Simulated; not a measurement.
Run report: Si6N, geometry relaxation (part 1 of 3)

- system: Si6N (slab, 7 atoms in the cell)
- method: DFT PBE, scalar-relativistic, plane waves, PAW, PAW set soft_1, spin-polarised

The structure derives from a Materials Project entry. The input holds or restrains some coordinates. Figures and captions count atoms from 1; the log counts them from 0 in places.

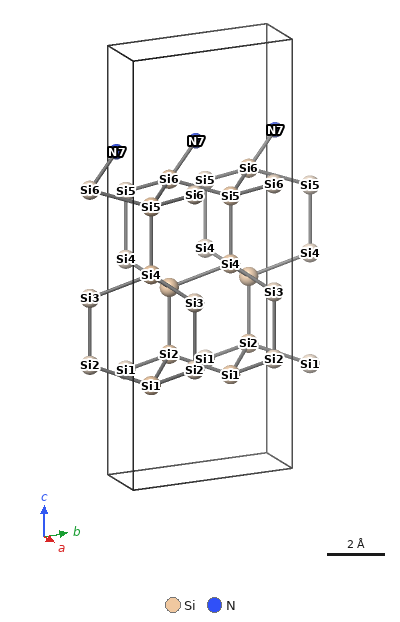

**Figure 1.** The structure as given in the input (ball-and-stick view of the 1 × 2 repeat of the cell, with the vacuum cut short, seen slightly off an axis; neighbours outside the cell are drawn fainter; atoms are numbered from 1 in the order of the input).

Input file
```yaml
crystal:
  lattice:
    - [3.8510822306, 0.0, 0.0]
    - [-1.9255411153, 3.3351350437, 0.0]
    - [0.0, 0.0, 22.5320434164]
  atoms:
    - { symbol: Si, position: [0.6666666667, 0.3333333333, 0.1775249553] }
    - { symbol: Si, position: [0.3333333333, 0.6666666667, 0.2130781056] }
    - { symbol: Si, position: [0.3333333333, 0.6666666667, 0.3187611699] }
    - { symbol: Si, position: [0.6666666667, 0.3333333333, 0.3526876073] }
    - { symbol: Si, position: [0.6666666667, 0.3333333333, 0.459825322] }
    - { symbol: Si, position: [0.3333333333, 0.6666666667, 0.4896157536] }
    - { symbol: "N", position: [0.3333333333, 1.0, 0.5446772307], spin: 3.0 }
basis:
  ecutwfc: 420
kpoints:
  mp_grid: { grid: [9, 9, 1] }
hamiltonian:
  xc: pbe
  pseudopotentials: { kind: paw, paw: { folder: soft_1 } }
scf:
  occupations: { method: gaussian, width: 0.05 }
output:
  forces: true
  eigenvalues: true
  populations: true
magnetization:
  spin_polarized: true
relax:
  adjacent_minimum: "off"
  f_tol: 0.025
  max_steps: 16
  constraints: [{ sites: [0, 1, 2, 3, 4, 5] }, { sites: [6], fix: xy }]
efield:
  axis: 3
  dipole_correction: true
  ramp_width: 0.04
```

Machine: 1 thread of AMD EPYC (Zen 3), 32 GiB of memory available, shared host.

Launched with:
```bash
dft run input.yaml --threads 1 --pin off --max-ram 3072MiB --backend cpu --events-out ev --progress --plain --runs-dir out
```

Output
```
Engine: dft, x86_64-unknown-linux-gnu
Pseudopotentials: kind: paw
Pseudopotential: Si, paw, valence charge 4, recommended cutoff 420 eV (normal), [file]
Pseudopotential: N, paw, valence charge 5, recommended cutoff 420 eV (normal), [file]
Functional definition: PBE
  parameter kappa = 0.804
  parameter beta = 0.06672455060314922
  exchange = pbe_x(kappa = kappa, mu = beta*pi^2/3)
  correlation = pbe_c(beta = beta)
Crystal: 7 atoms, lattice volume = 289.399 Å³
Basis set: ecut = 420 eV, 5667 PW (Γ), exchange–correlation on 54×54×320 points (8 copies of the dense FFT grid, shifted against one another)
Bands: 23, of which v1, the nominal top of the filled ones, is band 15 counted from 1 (14 counted from 0)
Symmetry: 1 space group operations
k-points: 41 of 81 (time reversal used)
Non-local potential: Si, projectors of the file, l = 0: 2, l = 1: 2, l = 2: 1
Non-local potential: N, projectors of the file, l = 0: 2, l = 1: 2, l = 2: 1
PAW form: soft (Blöchl's): semilocal exchange-correlation on the pseudo side does not see the compensation charge
PAW one-centre angular grid: Si, 110 points (default); XC on 64 Gauss nodes
PAW one-centre angular grid: N, 110 points (default); XC on 64 Gauss nodes
Initial density: superposition of atomic densities (neutral atoms: chi_scale 0, normalization atom)
Starting moments: Σ|m| = 3 μB on 1 of 7 sites
Initial wavefunctions: pseudopotential atomic-orbital guess
Functional: x = pbe(κ = 0.804, μ = 0.2195149727645171), c = pbe(β = 0.06672455060314922)
SCF iter   1: F=—  HF=-4194.296474 eV  |F-HF|=—  |Δ(HF+E_count)|=         —  Δρ=4.74e-2 (↑1.90e-2 ↓4.74e-2)  dr2=2.59e1  dr2_m=1.95e0  M=1.000 μB ∫|m|=1.428 μB  β_m=0.30  ethr=3.10e-3  p=-0.000 e·Å  D=-5.26e-7 V/Å  ΔV_dip=0.00 eV  dr2_dipole=1.39e1  V_vac-E_F(+/−)=6.66/6.66 eV  ⟨swp⟩=11.4  Hψ=15354  notcnv=0
efield: sawtooth ramp at fractional position 0.8411 (placed from the atoms, in the widest stretch of the axis that holds none; the zero of the levels goes with the place), width 0.0400; the density the first Hamiltonian is built on has a dipole p = -0.000 e·Å; the dipole correction subtracts the counter field D = -5.26e-7 V/Å, which shifts the + side's vacuum level by +0.00 eV against the − side's; the planar-averaged density in the ramp window peaks in size at 1.3e-6 e/Å³
preconditioner: auto → LDOS  [metal: Δε(μ)=0.059 eV  Ē_g=8.159 eV  σ=0.050 eV  W_gap=0.45  n_scr=12 (ndim 8)  ℏωp=11.6 eV  f_vac=0.469  D(μ)=0.87/eV (n_scr^D=4)]
spin=Collinear: LDOS preconditioning applied to the charge; magnetization (m = ρ↑ − ρ↓) channel mixes plain (no charge-response kernel on spin).
SCF iter   2: F=—  HF=-4193.982333 eV  |F-HF|=—  |Δ(HF+E_count)|=   3.14e-1  Δρ=3.04e-2 (↑1.34e-2 ↓3.04e-2)  dr2=7.50e0  dr2_m=8.66e-1  M=1.014 μB ∫|m|=1.414 μB  β_m=0.30  ethr=3.10e-3  p=-0.079 e·Å  D=-4.92e-2 V/Å  ΔV_dip=1.11 eV  dr2_dipole=3.35e0  V_vac-E_F(+/−)=6.86/5.75 eV  ⟨swp⟩=2.5  Hψ=3684  notcnv=0  defer=211  κ⁻¹=1.0e0(r=1)
SCF iter   3: F=—  HF=-4193.883723 eV  |F-HF|=—  |Δ(HF+E_count)|=   9.86e-2  Δρ=1.55e-2 (↑1.55e-2 ↓1.33e-2)  dr2=4.62e0  dr2_m=4.46e-1  M=0.871 μB ∫|m|=1.483 μB  β_m=0.30  ethr=3.10e-3  p=-0.156 e·Å  D=-9.75e-2 V/Å  ΔV_dip=2.20 eV  dr2_dipole=2.47e0  V_vac-E_F(+/−)=7.03/4.83 eV  ⟨swp⟩=3.2  Hψ=3539  notcnv=0  defer=214  κ⁻¹=1.8e-3(r=2)
SCF iter   4: F=—  HF=-4194.043469 eV  |F-HF|=—  |Δ(HF+E_count)|=   1.60e-1  Δρ=1.68e-2 (↑8.08e-3 ↓1.68e-2)  dr2=1.55e0  dr2_m=3.05e-1  M=0.745 μB ∫|m|=1.355 μB  β_m=0.30  ethr=3.10e-3  p=-0.108 e·Å  D=-6.74e-2 V/Å  ΔV_dip=1.52 eV  dr2_dipole=3.21e-1  V_vac-E_F(+/−)=6.83/5.31 eV  ⟨swp⟩=1.6  Hψ=2526  notcnv=0  defer=199  κ⁻¹=5.6e-4(r=3)
SCF iter   5: F=—  HF=-4194.375302 eV  |F-HF|=—  |Δ(HF+E_count)|=   3.32e-1  Δρ=1.91e-2 (↑8.26e-3 ↓1.91e-2)  dr2=1.73e1  dr2_m=2.43e-1  M=0.843 μB ∫|m|=1.126 μB  β_m=0.30  ethr=3.10e-3  p=-0.041 e·Å  D=-2.56e-2 V/Å  ΔV_dip=0.58 eV  dr2_dipole=1.15e1  V_vac-E_F(+/−)=6.32/5.74 eV  ⟨swp⟩=2.7  Hψ=2768  notcnv=0  defer=202  κ⁻¹=9.0e-5(r=4)
SCF iter   6: F=—  HF=-4194.088962 eV  |F-HF|=—  |Δ(HF+E_count)|=   2.86e-1  Δρ=9.66e-3 (↑5.46e-3 ↓9.66e-3)  dr2=9.26e-1  dr2_m=1.22e-1  M=0.583 μB ∫|m|=1.102 μB  β_m=0.30  ethr=3.10e-3  p=-0.114 e·Å  D=-7.15e-2 V/Å  ΔV_dip=1.61 eV  dr2_dipole=4.98e-1  V_vac-E_F(+/−)=6.70/5.09 eV  ⟨swp⟩=1.9  Hψ=2649  notcnv=0  defer=197  κ⁻¹=4.7e-5(r=5)
SCF iter   7: F=—  HF=-4194.143119 eV  |F-HF|=—  |Δ(HF+E_count)|=   5.42e-2  Δρ=1.02e-2 (↑4.04e-3 ↓1.02e-2)  dr2=1.85e0  dr2_m=9.44e-2  M=0.468 μB ∫|m|=1.007 μB  β_m=0.30  ethr=3.10e-3  p=-0.112 e·Å  D=-7.02e-2 V/Å  ΔV_dip=1.58 eV  dr2_dipole=1.08e0  V_vac-E_F(+/−)=6.70/5.12 eV  ⟨swp⟩=1.0  Hψ=1796  notcnv=0  defer=198  κ⁻¹=1.1e-5(r=6)
SCF iter   8: F=—  HF=-4194.194344 eV  |F-HF|=—  |Δ(HF+E_count)|=   5.12e-2  Δρ=1.08e-2 (↑4.45e-3 ↓1.08e-2)  dr2=2.68e0  dr2_m=8.26e-2  M=0.340 μB ∫|m|=0.894 μB  β_m=0.30  ethr=3.10e-3  p=-0.106 e·Å  D=-6.61e-2 V/Å  ΔV_dip=1.49 eV  dr2_dipole=1.59e0  V_vac-E_F(+/−)=6.68/5.19 eV  ⟨swp⟩=1.0  Hψ=1681  notcnv=0  defer=198  κ⁻¹=1.1e-5(r=7)
SCF iter   9: F=—  HF=-4194.205201 eV  |F-HF|=—  |Δ(HF+E_count)|=   1.09e-2  Δρ=9.69e-3 (↑4.71e-3 ↓9.69e-3)  dr2=1.97e0  dr2_m=6.14e-2  M=0.239 μB ∫|m|=0.834 μB  β_m=0.30  ethr=3.10e-3  p=-0.115 e·Å  D=-7.22e-2 V/Å  ΔV_dip=1.63 eV  dr2_dipole=1.06e0  V_vac-E_F(+/−)=6.74/5.12 eV  ⟨swp⟩=1.0  Hψ=1681  notcnv=0  defer=198  κ⁻¹=9.3e-7(r=8)
SCF iter  10: F=—  HF=-4194.228783 eV  |F-HF|=—  |Δ(HF+E_count)|=   2.36e-2  Δρ=9.50e-3 (↑4.86e-3 ↓9.50e-3)  dr2=2.14e0  dr2_m=4.81e-2  M=0.148 μB ∫|m|=0.782 μB  β_m=0.42  ethr=3.10e-3  p=-0.116 e·Å  D=-7.25e-2 V/Å  ΔV_dip=1.63 eV  dr2_dipole=1.14e0  V_vac-E_F(+/−)=6.75/5.12 eV  ⟨swp⟩=1.0  Hψ=1690  notcnv=0  defer=198
Mixer restart at iter 10: flushing history
spin-set hold released at iteration 10 (site moments contracting): the magnetisation degrees of freedom join the quasi-Newton model from the next iteration; the mixer history was flushed
SCF iter  11: F=—  HF=-4194.200640 eV  |F-HF|=—  |Δ(HF+E_count)|=   2.81e-2  Δρ=6.95e-3 (↑3.77e-3 ↓6.95e-3)  dr2=1.15e0  dr2_m=2.76e-2  M=0.063 μB ∫|m|=0.784 μB  β_m=0.65  ethr=3.10e-3  p=-0.125 e·Å  D=-7.84e-2 V/Å  ΔV_dip=1.77 eV  dr2_dipole=5.88e-1  V_vac-E_F(+/−)=6.84/5.07 eV  ⟨swp⟩=1.0  Hψ=1756  notcnv=0  defer=196
density mixer auto → msr1: a metal under ldos (density of states about μ 0.95 of a free-electron gas's, 12 screened modes)
SCF iter  12: F=—  HF=-4194.194935 eV  |F-HF|=—  |Δ(HF+E_count)|=   5.71e-3  Δρ=1.75e-3 (↑1.32e-3 ↓1.75e-3)  dr2=6.53e-3  dr2_m=5.10e-3  M=-0.292 μB ∫|m|=0.828 μB  β_m=0.81  ethr=3.10e-3  p=-0.153 e·Å  D=-9.54e-2 V/Å  ΔV_dip=2.15 eV  dr2_dipole=7.30e-6  V_vac-E_F(+/−)=7.02/4.87 eV  ⟨swp⟩=1.2  Hψ=2259  notcnv=0  defer=197
SCF iter  13: F=—  HF=-4194.218766 eV  |F-HF|=—  |Δ(HF+E_count)|=   2.38e-2  Δρ=1.47e-3 (↑1.21e-3 ↓1.47e-3)  dr2=2.18e-2  dr2_m=4.03e-3  M=-0.498 μB ∫|m|=0.886 μB  β_m=0.81  ethr=2.25e-5  p=-0.154 e·Å  D=-9.63e-2 V/Å  ΔV_dip=2.17 eV  dr2_dipole=1.26e-2  V_vac-E_F(+/−)=7.02/4.85 eV  ⟨swp⟩=3.3  Hψ=4366  notcnv=0  defer=198
SCF iter  14: F=—  HF=-4194.234543 eV  |F-HF|=—  |Δ(HF+E_count)|=   1.58e-2  Δρ=1.06e-3 (↑7.38e-4 ↓1.06e-3)  dr2=6.12e-2  dr2_m=1.42e-3  M=-0.733 μB ∫|m|=0.915 μB  β_m=0.90  ethr=2.25e-5  p=-0.160 e·Å  D=-9.97e-2 V/Å  ΔV_dip=2.25 eV  dr2_dipole=3.40e-2  V_vac-E_F(+/−)=7.02/4.78 eV  ⟨swp⟩=3.3  Hψ=4181  notcnv=0  defer=197  recentre
SCF iter  15: F=—  HF=-4194.233610 eV  |F-HF|=—  |Δ(HF+E_count)|=   9.33e-4  Δρ=7.54e-4 (↑7.54e-4 ↓5.77e-4)  dr2=1.29e-2  dr2_m=9.86e-4  M=-0.712 μB ∫|m|=0.891 μB  β_m=0.95  ethr=2.25e-5  p=-0.163 e·Å  D=-1.02e-1 V/Å  ΔV_dip=2.29 eV  dr2_dipole=6.53e-3  V_vac-E_F(+/−)=7.04/4.75 eV  ⟨swp⟩=1.2  Hψ=2056  notcnv=0  defer=197
SCF iter  16: F=—  HF=-4194.236116 eV  |F-HF|=—  |Δ(HF+E_count)|=   2.51e-3  Δρ=6.83e-4 (↑6.83e-4 ↓3.78e-4)  dr2=1.24e-2  dr2_m=4.81e-4  M=-0.727 μB ∫|m|=0.888 μB  β_m=0.97  ethr=2.25e-5  p=-0.168 e·Å  D=-1.05e-1 V/Å  ΔV_dip=2.36 eV  dr2_dipole=7.84e-3  V_vac-E_F(+/−)=7.07/4.71 eV  ⟨swp⟩=2.0  Hψ=2935  notcnv=0  defer=197
SCF iter  17: F=—  HF=-4194.237929 eV  |F-HF|=—  |Δ(HF+E_count)|=   1.81e-3  Δρ=7.27e-4 (↑7.27e-4 ↓3.01e-4)  dr2=1.55e-2  dr2_m=3.72e-4  M=-0.771 μB ∫|m|=0.926 μB  β_m=0.24  ethr=2.25e-5  p=-0.168 e·Å  D=-1.05e-1 V/Å  ΔV_dip=2.37 eV  dr2_dipole=9.90e-3  V_vac-E_F(+/−)=7.08/4.71 eV  ⟨swp⟩=2.0  Hψ=3134  notcnv=0  defer=197
SCF iter  18: F=—  HF=-4194.238530 eV  |F-HF|=—  |Δ(HF+E_count)|=   6.02e-4  Δρ=4.65e-4 (↑4.65e-4 ↓4.28e-4)  dr2=5.56e-3  dr2_m=3.62e-4  M=-0.825 μB ∫|m|=0.984 μB  β_m=0.23  ethr=2.25e-5  p=-0.165 e·Å  D=-1.03e-1 V/Å  ΔV_dip=2.33 eV  dr2_dipole=3.32e-3  V_vac-E_F(+/−)=7.08/4.76 eV  ⟨swp⟩=2.0  Hψ=2981  notcnv=0  defer=197
SCF iter  19: F=—  HF=-4194.239838 eV  |F-HF|=—  |Δ(HF+E_count)|=   1.31e-3  Δρ=7.24e-4 (↑7.24e-4 ↓4.77e-4)  dr2=9.55e-3  dr2_m=2.79e-4  M=-0.936 μB ∫|m|=1.106 μB  β_m=0.83  ethr=1.92e-5  p=-0.164 e·Å  D=-1.02e-1 V/Å  ΔV_dip=2.30 eV  dr2_dipole=5.17e-3  V_vac-E_F(+/−)=7.07/4.77 eV  ⟨swp⟩=2.0  Hψ=3143  notcnv=0  defer=197
SCF iter  20: F=—  HF=-4194.238127 eV  |F-HF|=—  |Δ(HF+E_count)|=   1.71e-3  Δρ=9.03e-4 (↑5.92e-4 ↓9.03e-4)  dr2=1.36e-2  dr2_m=1.00e-3  M=-0.963 μB ∫|m|=1.158 μB  β_m=0.92  ethr=1.92e-5  p=-0.160 e·Å  D=-9.99e-2 V/Å  ΔV_dip=2.25 eV  dr2_dipole=7.67e-3  V_vac-E_F(+/−)=7.04/4.78 eV  ⟨swp⟩=2.0  Hψ=3086  notcnv=0  defer=195
SCF iter  21: F=—  HF=-4194.239969 eV  |F-HF|=—  |Δ(HF+E_count)|=   1.84e-3  Δρ=3.44e-4 (↑2.45e-4 ↓3.44e-4)  dr2=3.37e-3  dr2_m=7.92e-5  M=-0.891 μB ∫|m|=1.048 μB  β_m=0.80  ethr=1.92e-5  p=-0.161 e·Å  D=-1.01e-1 V/Å  ΔV_dip=2.27 eV  dr2_dipole=1.88e-3  V_vac-E_F(+/−)=7.06/4.79 eV  ⟨swp⟩=2.1  Hψ=3114  notcnv=0  defer=196
SCF iter  22: F=—  HF=-4194.240074 eV  |F-HF|=—  |Δ(HF+E_count)|=   1.05e-4  Δρ=1.65e-4 (↑6.70e-5 ↓1.65e-4)  dr2=3.52e-4  dr2_m=2.82e-5  M=-0.906 μB ∫|m|=1.064 μB  β_m=0.90  ethr=1.16e-5  p=-0.161 e·Å  D=-1.01e-1 V/Å  ΔV_dip=2.27 eV  dr2_dipole=1.94e-4  V_vac-E_F(+/−)=7.06/4.79 eV  ⟨swp⟩=1.2  Hψ=2051  notcnv=0  defer=194
SCF iter  23: F=—  HF=-4194.240164 eV  |F-HF|=—  |Δ(HF+E_count)|=   8.97e-5  Δρ=6.81e-5 (↑6.81e-5 ↓4.88e-5)  dr2=1.16e-5  dr2_m=8.52e-6  M=-0.918 μB ∫|m|=1.078 μB  β_m=0.95  ethr=5.39e-8  p=-0.161 e·Å  D=-1.01e-1 V/Å  ΔV_dip=2.27 eV  dr2_dipole=5.71e-6  V_vac-E_F(+/−)=7.05/4.79 eV  ⟨swp⟩=16.4  Hψ=14929  notcnv=0
SCF iter  24: F=—  HF=-4194.240164 eV  |F-HF|=—  |Δ(HF+E_count)|=   2.12e-7  Δρ=9.51e-5 (↑7.83e-5 ↓9.51e-5)  dr2=2.06e-4  dr2_m=1.13e-5  M=-0.933 μB ∫|m|=1.094 μB  β_m=0.91  ethr=4.01e-8  p=-0.160 e·Å  D=-1.00e-1 V/Å  ΔV_dip=2.25 eV  dr2_dipole=1.13e-4  V_vac-E_F(+/−)=7.05/4.79 eV  ⟨swp⟩=10.0  Hψ=11128  notcnv=0  recentre
SCF iter  25: F=—  HF=-4194.240193 eV  |F-HF|=—  |Δ(HF+E_count)|=   2.92e-5  Δρ=1.91e-5 (↑1.91e-5 ↓1.61e-5)  dr2=3.27e-6  dr2_m=5.47e-7  M=-0.928 μB ∫|m|=1.084 μB  β_m=0.80  ethr=4.01e-8  p=-0.160 e·Å  D=-1.00e-1 V/Å  ΔV_dip=2.26 eV  dr2_dipole=1.83e-7  V_vac-E_F(+/−)=7.05/4.79 eV  ⟨swp⟩=6.2  Hψ=10303  notcnv=0
SCF iter  26: F=—  HF=-4194.240194 eV  |F-HF|=—  |Δ(HF+E_count)|=   6.85e-7  Δρ=1.11e-5 (↑1.11e-5 ↓7.04e-6)  dr2=1.00e-6  dr2_m=1.39e-7  M=-0.928 μB ∫|m|=1.083 μB  β_m=0.77  ethr=1.13e-8  p=-0.160 e·Å  D=-1.00e-1 V/Å  ΔV_dip=2.25 eV  dr2_dipole=4.86e-7  V_vac-E_F(+/−)=7.05/4.79 eV  ⟨swp⟩=6.1  Hψ=8121  notcnv=0
SCF iter  27: F=-4194.240194 eV  HF=-4194.240194 eV  |F-HF|=3.01e-8  |Δ(HF+E_count)|=   3.53e-7  Δρ=3.89e-6 (↑3.42e-6 ↓3.89e-6)  dr2=5.62e-8  dr2_m=2.87e-8  M=-0.929 μB ∫|m|=1.083 μB  ethr=3.46e-9  p=-0.160 e·Å  D=-1.00e-1 V/Å  ΔV_dip=2.25 eV  dr2_dipole=1.05e-8  V_vac-E_F(+/−)=7.05/4.79 eV  ⟨swp⟩=5.1  Hψ=6689  notcnv=0
SCF 1 converged in 27 iterations: F = -4194.240194 eV  dr2 = 5.62e-8
  greatest PAW one-centre occupation: 0.836 electrons in one spin orbital (limit 2), on the N atom at site 6 (counted from 0), in its partial waves of l = 0
relax step   1: F+E_penalty+E_count = -4194.24019396 eV  Δ(F+E_penalty+E_count) = +0.000e0 eV  max|allowed force component| = 3.301e0 eV/Å  Δτ_max = 0.0000 Å  (27 SCF iters, dr2 threshold 1.56e-5 eV, accepted)
Initial density: handed on by an earlier stage of this run
Starting moments: Σ|m| = 3 μB on 1 of 7 sites; this step starts from the density that it was given
Initial wavefunctions: those handed on with the density
iter 1 solved again at ethr=1.22e-3 eV; its pass at ethr=3.10e-3 eV (dr2=3.54e-1 eV) is discarded
```

Run time: the PBE relaxation behind this (7 atoms in its input) needed 4.2 min of wall time on one thread of AMD EPYC 7R13 (Zen 3). The machine was shared, so the time is rough. The program was a development build.
